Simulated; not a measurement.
# Geometry relaxation, with input and output: Al$_{2}$H (charge −1)

Al$_{2}$H, charge −1, multiplicity 3, computed with UKS PBE-D4/def2-TZVPD.

The geometry: PBE-D4/def2-TZVPD start.

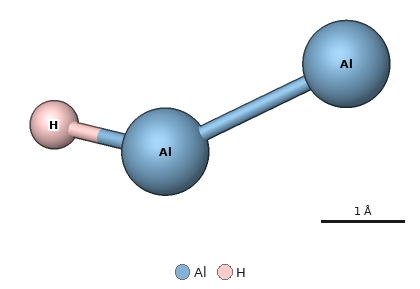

*The input geometry (ball-and-stick view, seen at a tilt). Sticks mark near contacts.*

Input
```yaml
crystal:
  periodic: [false, false, false]
  atoms:
    - {symbol: Al, position_ang: [0.089920, -0.204692, -0.498772]}
    - {symbol: Al, position_ang: [1.354175, 0.959839, 1.361103]}
    - {symbol: H, position_ang: [-1.444105, -0.755146, -0.862341]}
basis:
  gaussian: {orbitals: def2-TZVPD}
total_charge: -1
magnetization: {spin_polarized: true, initial_magnetization: 2}
hamiltonian: {xc: pbe, dispersion: d4}
scf: {omitted_lower_state_checks: [starts]}
output: {orbitals: {seedname: orbitals}}
relax: {f_tol: 0.02, max_steps: 100}
```

Hardware: 4 threads of Arm Neoverse V2, 23 GiB of memory available, shared host.

Run as:
```bash
dft run in.yaml --threads 4 --pin off --events-out ev --progress --plain --max-ram 3916MiB
```

Output
```
Functional definition: PBE
  name "PBE"
  cite "Perdew, Burke & Ernzerhof, Phys. Rev. Lett. 77, 3865 (1996) doi:10.1103/PhysRevLett.77.3865"
  parent pbe
  parameter kappa = 0.804
  parameter beta = 0.06672455060314922
  exchange = pbe_x(kappa = kappa, mu = beta*pi^2/3)
  correlation = pbe_c(beta = beta)
these checks for a lower state are left out or cut short: starts
579 factors; their error is unknown
mean field evaluation 1: about -13201.5348 eV, gradient 7.4e0 eV
mean field evaluation 2: about -13201.3280 eV, gradient 8.2e0 eV
mean field evaluation 4: about -13201.9541 eV, gradient 1.7e0 eV
mean field evaluation 8: about -13202.0012 eV, gradient 5.9e-2 eV
mean field evaluation 16: about -13201.9994 eV, gradient 2.8e-4 eV
mean field -13201.99941000 eV, -485.1645296808 hartree, gradient 7.0e-5 eV, S^2 2.025403; 0 other end points of the search recorded, 0 dependent functions left out
the calculation of the forces begins
reference -13201.99945218 eV, -485.1645312309 hartree; 15, 13 occupied and 80, 82 virtual orbitals, 579 factors
relax step   1: F+E_penalty+E_count = -13202.08378191 eV  Δ(F+E_penalty+E_count) = +0.000e0 eV  max|allowed force component| = 4.269e-2 eV/Å  Δτ_max = 0.0000 Å  (32 SCF iters, accepted)
these checks for a lower state are left out or cut short: starts, cluster_reference, orbital_swaps, neighbouring_geometries, increment
579 factors; their error is unknown
mean field -13202.00186429 eV, -485.1646198744 hartree, gradient 3.2e-5 eV, S^2 2.024942; 0 other end points of the search recorded, 0 dependent functions left out
the calculation of the forces begins
reference -13202.00190616 eV, -485.1646214130 hartree; 15, 13 occupied and 80, 82 virtual orbitals, 579 factors
relax step   2: F+E_penalty+E_count = -13202.08594715 eV  Δ(F+E_penalty+E_count) = -2.165e-3 eV  max|allowed force component| = 3.433e-2 eV/Å  Δτ_max = 0.0221 Å  (33 SCF iters, accepted)
these checks for a lower state are left out or cut short: starts, cluster_reference, orbital_swaps, neighbouring_geometries, increment
579 factors; their error is unknown
mean field evaluation 32: about -13202.0072 eV, gradient 2.1e-5 eV
mean field -13202.00719545 eV, -485.1648157909 hartree, gradient 2.1e-5 eV, S^2 2.022039; 0 other end points of the search recorded, 0 dependent functions left out
the calculation of the forces begins
reference -13202.00723554 eV, -485.1648172641 hartree; 15, 13 occupied and 80, 82 virtual orbitals, 579 factors
relax step   3: F+E_penalty+E_count = -13202.09041271 eV  Δ(F+E_penalty+E_count) = -4.466e-3 eV  max|allowed force component| = 8.457e-2 eV/Å  Δτ_max = 0.1103 Å  (35 SCF iters, accepted)
these checks for a lower state are left out or cut short: starts, cluster_reference, orbital_swaps, neighbouring_geometries, increment
579 factors; their error is unknown
mean field -13202.00865945 eV, -485.1648695919 hartree, gradient 2.3e-5 eV, S^2 2.020845; 0 other end points of the search recorded, 0 dependent functions left out
the calculation of the forces begins
reference -13202.00869912 eV, -485.1648710499 hartree; 15, 13 occupied and 80, 82 virtual orbitals, 579 factors
relax step   4: F+E_penalty+E_count = -13202.09167185 eV  Δ(F+E_penalty+E_count) = -1.259e-3 eV  max|allowed force component| = 2.638e-2 eV/Å  Δτ_max = 0.0533 Å  (36 SCF iters, accepted)
these checks for a lower state are left out or cut short: starts, cluster_reference, orbital_swaps, neighbouring_geometries, increment
579 factors; their error is unknown
mean field -13202.00884116 eV, -485.1648762698 hartree, gradient 2.1e-5 eV, S^2 2.020452; 0 other end points of the search recorded, 0 dependent functions left out
the calculation of the forces begins
reference -13202.00888067 eV, -485.1648777215 hartree; 15, 13 occupied and 80, 82 virtual orbitals, 579 factors
relax step   5: F+E_penalty+E_count = -13202.09178570 eV  Δ(F+E_penalty+E_count) = -1.138e-4 eV  max|allowed force component| = 1.003e-3 eV/Å  Δτ_max = 0.0107 Å  (33 SCF iters, accepted)
```

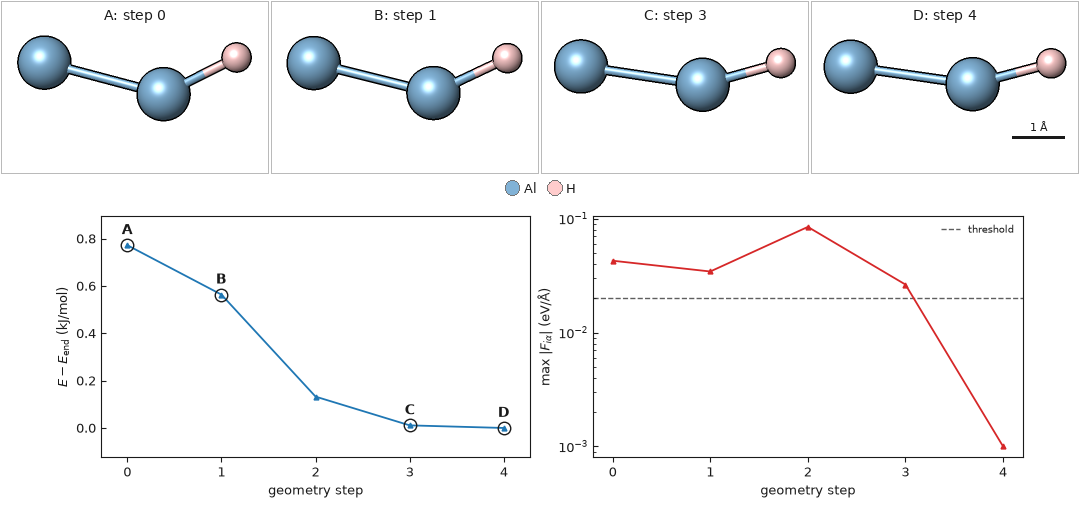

*Frames of the relaxation (ball-and-stick view, seen at an oblique angle) above the curves, on which the letters mark them (the first geometry is step 0 here and step 1 in the log).*

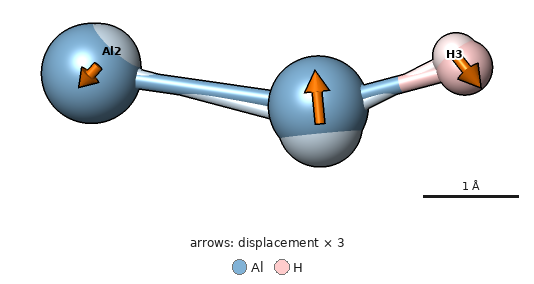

*Start (faint) and end (solid) with the displacements as orange arrows, magnified 3 times (ball-and-stick view, seen at an oblique angle). The two geometries are laid on each other by the best rigid fit.*

After 4 geometry steps the energy has fallen by 0.77 kJ/mol. The largest force component goes from 0.043 to 0.001 eV/Å. The largest move after the best rigid fit is that of Al1, 0.20 Å. Largest moves by element: Al 0.20 Å, H 0.15 Å. Among the angles that change: Al2–Al1–H3 140.4° → 158.1°. (Atoms are counted from 1 in the order of the input.)

```
these checks for a lower state are left out or cut short: starts
579 factors; their error is unknown
mean field -13202.00884116 eV, -485.1648762698 hartree, gradient 2.1e-5 eV, S^2 2.020452; 0 other end points of the search recorded, 0 dependent functions left out
the calculation of the forces begins
reference -13202.00888067 eV, -485.1648777215 hartree; 15, 13 occupied and 80, 82 virtual orbitals, 579 factors
Total energy: -13202.09182520 eV, -485.1679258770 hartree
Atom 0 at    -0.031564    -0.167054    -0.349279 Å, force    -0.000331     0.000374     0.001003 eV/Å
Atom 1 at     1.461651     0.981095     1.348584 Å, force     0.000612     0.000125    -0.000062 eV/Å
Atom 2 at    -1.430097    -0.814040    -0.999315 Å, force    -0.000281    -0.000499    -0.000941 eV/Å
Dipole moment:    -0.098753    -0.059048    -0.075228 e Å
Checks for a lower state left out: starts
```

Trajectory as extended XYZ (Å, eV, eV/Å), 5 frames, from step=1 to step=5
```
3
Properties=species:S:1:pos:R:3:forces:R:3 step=1 energy=-13202.08378
Al    0.0899   -0.2047   -0.4988   -0.0415  -0.0044   0.0131
Al    1.3542    0.9598    1.3611    0.0427   0.0204   0.0214
H    -1.4441   -0.7551   -0.8623   -0.0012  -0.0160  -0.0344
3
Properties=species:S:1:pos:R:3:forces:R:3 step=2 energy=-13202.08595
Al    0.0755   -0.2009   -0.4825   -0.0269   0.0089   0.0343
Al    1.3713    0.9654    1.3639    0.0174   0.0005  -0.0085
H    -1.4468   -0.7645   -0.8814    0.0095  -0.0094  -0.0258
3
Properties=species:S:1:pos:R:3:forces:R:3 step=3 energy=-13202.09041
Al    0.0096   -0.1784   -0.3969   -0.0636  -0.0119   0.0088
Al    1.4379    0.9810    1.3615   -0.0210  -0.0207  -0.0339
H    -1.4474   -0.8026   -0.9646    0.0846   0.0326   0.0251
3
Properties=species:S:1:pos:R:3:forces:R:3 step=4 energy=-13202.09167
Al   -0.0252   -0.1692   -0.3575    0.0176   0.0068   0.0053
Al    1.4547    0.9793    1.3484    0.0088   0.0060   0.0084
H    -1.4296   -0.8101   -0.9909   -0.0264  -0.0129  -0.0137
3
Properties=species:S:1:pos:R:3:forces:R:3 step=5 energy=-13202.09179
Al   -0.0316   -0.1671   -0.3493   -0.0003   0.0004   0.0010
Al    1.4617    0.9811    1.3486    0.0006   0.0001  -0.0001
H    -1.4301   -0.8140   -0.9993   -0.0003  -0.0005  -0.0009
```

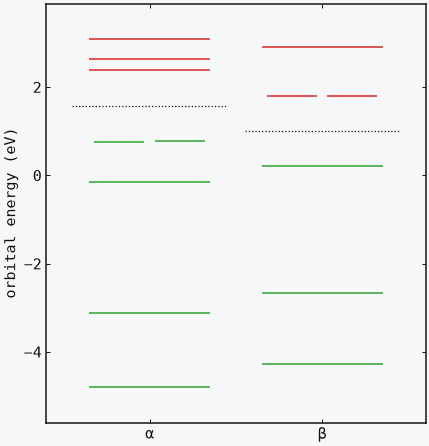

*Orbital energies near the frontier for α and β spins; the dotted line parts filled from empty levels, and levels within 0.02 eV of each other stand side by side.*

α: highest filled 0.77 eV, lowest empty 2.39 eV, 1.62 eV apart; β: highest filled 0.22 eV, lowest empty 1.80 eV, 1.58 eV apart.

Results in brief

```json
{"quantity": "outcome", "value": "converged"}
{"quantity": "total energy", "value": "−13202.0918 eV"}
{"quantity": "mean-field energy", "value": "−13202.0089 eV"}
{"quantity": "dispersion energy", "value": "−0.0829 eV"}
{"quantity": "⟨S²⟩", "value": "2.020"}
{"quantity": "SCF solution under orbital rotations", "value": "stable"}
{"quantity": "HOMO (either spin)", "value": "0.77 eV"}
{"quantity": "LUMO (either spin)", "value": "1.80 eV"}
{"quantity": "largest force (length of the vector) at the end", "value": "0.001 eV/Å"}
{"quantity": "wall time", "value": "4.2 s (CPU time 15 s)"}
{"quantity": "peak memory", "value": "0.15 GiB"}
```

Remarks

The highest filled orbital lies above zero: either the extra electron isn't bound at this level, or the self-interaction error of the functional lifts the level.
